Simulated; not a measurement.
# SiH2O (triplet): inputs that go wrong

3 inputs are run for SiH2O (triplet) as typed; the log has to tell whether the result can be used and what must change.

Method: the settings change from run to run; program: unnamed code, Gaussian basis.

23 further runs of the same task are left out: 8 for a known fault of the program, 7 that didn't finish, 8 set aside as unsound or not needed.

**1. The system**

The geometry is a PBE0/def2-TZVP stationary point (not a proven minimum) of the parent state, kept for this charge and spin.

4 atoms, charge 0, spin multiplicity 3.

Atoms are counted from 1 here; the program's logs count them from 0.

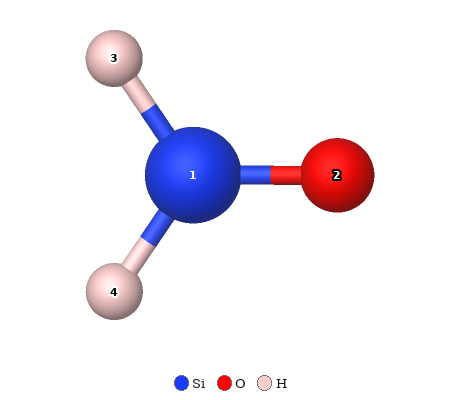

The structure; silicon blue, oxygen red, hydrogen pink; atoms are numbered from 1 in the order of the file.

**2. Input 1**

File in.yaml:

```yaml
crystal:
  periodic: [false, false, false]
  atoms:
    - {symbol: Si, position_ang: [0.000000, 0.000000, 0.489694]}
    - {symbol: O, position_ang: [0.000000, 0.000000, -1.026105]}
    - {symbol: H, position_ang: [0.000000, 1.230909, 1.321383]}
    - {symbol: H, position_ang: [0.000000, -1.230909, 1.321383]}
basis:
  gaussian: {orbitals: 6-31G}
magnetization: {spin_polarized: false, initial_magnetization: 2}
hamiltonian: {pseudopotentials: {relativity: none}}
correlation: {method: ccsd_t, frozen_orbitals: {Si: 0}}
scf: {lower_state_search: off}
```

The run is started by

```
$ dft run in.yaml --threads 1 --pin off --events-out ev --progress --plain --max-ram 2393MiB
```

Output:

```text
Functional definition: HF
  name "HF"
  cite "Fock, Z. Phys. 61, 126 (1930) doi:10.1007/BF01340294"
  parent pbe
  exchange = exact_x
  correlation = 0
these checks for a lower state are left out or cut short: stability, starts, cluster_reference, orbital_swaps, neighbouring_geometries, increment
Error: "frozen_orbitals" has no count for O
```

Run time: 0.06 s. Hardware: 1 thread of Intel Xeon Platinum 8259CL at 2.50GHz, shared host.

Diagnosis: The run was refused. The frozen-orbital counts are incomplete or too large. Cure: leave frozen_orbitals out, or give each element a count that its core has.

**3. Input 2**

File in.yaml:

```yaml
crystal:
  periodic: [false, false, false]
  atoms:
    - {symbol: Si, position_ang: [0.000000, 0.000000, 0.489694]}
    - {symbol: O, position_ang: [0.000000, 0.000000, -1.026105]}
    - {symbol: H, position_ang: [0.000000, 1.230909, 1.321383]}
    - {symbol: H, position_ang: [0.000000, -1.230909, 1.321383]}
basis:
  gaussian: {orbitals: cc-pVDZ}
magnetization: {spin_polarized: false, initial_magnetization: 2}
hamiltonian: {pseudopotentials: {relativity: scalar}}
correlation: {method: sc_nevpt2, electrons: outside_noble_gas}
accuracy: high
scf: {lower_state_search: full}
```

Launched as before.

Output:

```text
Error: this correlation method needs an active space: name one as the reference
```

Wall time 0.03 s (1 thread of Intel Xeon Platinum 8259CL at 2.50GHz, shared host).

Diagnosis: The run was refused. This method needs an active space and has none. To mend it, add an active_space block.

**4. Input 3**

File in.yaml:

```yaml
crystal:
  periodic: [false, false, false]
  atoms:
    - {symbol: Si, position_ang: [0.050000, 0.050000, -0.726105]}
    - {symbol: O, position_ang: [0.000000, 0.000000, -1.026105]}
    - {symbol: H, position_ang: [0.000000, 1.230909, 1.321383]}
    - {symbol: H, position_ang: [0.000000, -1.230909, 1.321383]}
basis:
  gaussian: {orbitals: def2-SVP}
magnetization: {spin_polarized: false, initial_magnetization: 2}
correlation: {method: ccsd_t, electrons: outside_noble_gas}
scf: {lower_state_search: light}
output: {forces: true}
```

Same command.

Output:

```text
Functional definition: HF
  name "HF"
  cite "Fock, Z. Phys. 61, 126 (1930) doi:10.1007/BF01340294"
  parent pbe
  exchange = exact_x
  correlation = 0
404 factors; integrals over basis functions are off by at most 5.7e-4 eV
mean field evaluation 1: about -8726.2832 eV, gradient 4.4e1 eV
mean field evaluation 2: about -8726.8417 eV, gradient 4.4e1 eV
mean field evaluation 4: about -8730.0027 eV, gradient 3.8e0 eV
mean field evaluation 8: about -8730.0574 eV, gradient 2.6e-1 eV
mean field evaluation 16: about -8726.2829 eV, gradient 4.4e1 eV
mean field evaluation 32: about -8729.1923 eV, gradient 1.4e-1 eV
mean field evaluation 64: about -8725.7606 eV, gradient 1.7e1 eV
mean field evaluation 96: about -8728.5001 eV, gradient 3.3e0 eV
mean field evaluation 128: about -8729.3940 eV, gradient 2.9e-3 eV
mean field evaluation 160: about -8729.0982 eV, gradient 2.2e-4 eV
mean field evaluation 192: about -8720.2640 eV, gradient 1.5e1 eV
mean field evaluation 224: about -8729.1918 eV, gradient 1.1e-1 eV
mean field evaluation 256: about -8728.8792 eV, gradient 3.2e-1 eV
mean field -8730.05896843 eV, -320.8237496433 hartree, gradient 2.5e-6 eV, S^2 2.000000; 9 other end points of the search recorded, 0 dependent functions left out
mean field evaluation 288: about -8730.2193 eV, gradient 4.9e-1 eV
mean field evaluation 320: about -8731.1456 eV, gradient 2.2e-5 eV
mean field evaluation 352: about -8730.2287 eV, gradient 3.4e-1 eV
mean field evaluation 384: about -8725.0844 eV, gradient 1.2e1 eV
mean field evaluation 416: about -8730.8365 eV, gradient 8.1e-1 eV
determinant -8730.05896843 eV, -320.8237496433 hartree, with singles and doubles -8735.93782558 eV, -321.0397936589 hartree
determinant -8729.39396722 eV, -320.7993112995 hartree, with singles and doubles -8734.22565700 eV, -320.9768726240 hartree
determinant -8729.24035565 eV, -320.7936661784 hartree, with singles and doubles -8735.24651862 eV, -321.0143885964 hartree
determinant -8729.19274138 eV, -320.7919163864 hartree, with singles and doubles -8735.35433340 eV, -321.0183507166 hartree
determinant -8729.09815659 eV, -320.7884404593 hartree, with singles and doubles -8734.08473022 eV, -320.9716936605 hartree
determinant -8728.87920791 eV, -320.7803942437 hartree, with singles and doubles -8735.70398156 eV, -321.0312000497 hartree
determinant -8728.82830880 eV, -320.7785237360 hartree, with singles and doubles -8735.22189837 eV, -321.0134838189 hartree
determinant -8730.05896843 eV, -320.8237496433 hartree, with singles and doubles -8735.93958948 eV, -321.0398584807 hartree
determinant -8728.87920791 eV, -320.7803942437 hartree, with singles and doubles -8735.84445781 eV, -321.0363624565 hartree
determinant -8729.15073566 eV, -320.7903727047 hartree, with singles and doubles -8735.89429248 eV, -321.0381938469 hartree
determinant -8729.15073566 eV, -320.7903727047 hartree, with singles and doubles -8735.90877561 eV, -321.0387260919 hartree
unrestricted determinant -8731.36754481 eV, -320.8718389381 hartree, S^2 2.8183
6 core orbitals not correlated: weight in the atoms' cores, before any rotation towards them, 0.863 or more for the frozen orbitals, at most 0.129 for the correlated occupied ones
reference -8730.05896843 eV, -320.8237496433 hartree; 7, 5 occupied and 29, 31 virtual orbitals, 404 factors
second order -4.66372011 eV of doubles, -0.08590577 eV of singles
cycle   1  -5.88061856 eV  change    2.5e-6 eV  update   4.1e-6
cycle   2  -5.88061934 eV  change   -7.8e-7 eV  update   3.2e-6
cycle   3  -5.88062022 eV  change   -8.8e-7 eV  update   2.3e-6
cycle   4  -5.88062258 eV  change   -2.4e-6 eV  update   1.2e-6
cycle   5  -5.88062217 eV  change    4.1e-7 eV  update   6.1e-7
perturbative correction -0.21697842 eV, -0.0079738100 hartree
the calculation of the forces begins
mean field evaluation 448: about -8729.5392 eV, gradient 1.0e0 eV
Total energy: -8736.15656902 eV, -321.0478323320 hartree
Atom 0 at     0.050000     0.050000    -0.726105 Å, force  1484.845411  1489.813271  8914.926214 eV/Å
Atom 1 at     0.000000     0.000000    -1.026105 Å, force -1484.970092 -1490.054199 -8913.540074 eV/Å
Atom 2 at     0.000000     1.230909     1.321383 Å, force     0.163239    -0.019620     0.023169 eV/Å
Atom 3 at     0.000000    -1.230909     1.321383 Å, force    -0.038558     0.260548    -1.409309 eV/Å
Dipole moment:    -0.096614    -0.038162    -0.851294 e Å
```

Wall time 12 s (1 thread of Intel Xeon Platinum 8259CL at 2.50GHz, shared host).

Diagnosis: The run converged, which proves nothing about the input. One atom lies on top of another. The shortest distance is 0.31 Å, against 1.49 Å in the geometry of step 1. Its energy belongs to another geometry. Fix: restore its position.

**5. Summary**

| input | level | ended | cause | time |
| --- | --- | --- | --- | --- |
| 1 | CCSD(T) on ROHF/6-31G | refused | the frozen-orbital counts are incomplete or too large | 0.06 s |
| 2 | 'sc_nevpt2'/cc-pVDZ | refused | this method needs an active space and has none | 0.03 s |
| 3 | CCSD(T) on ROHF/def2-SVP | converged | one atom lies on top of another | 12 s |

2 refused, 1 converged. The input that converges on a wrong geometry or spin is the dangerous one: no error points at it, so geometry and ⟨S²⟩ have to be checked.
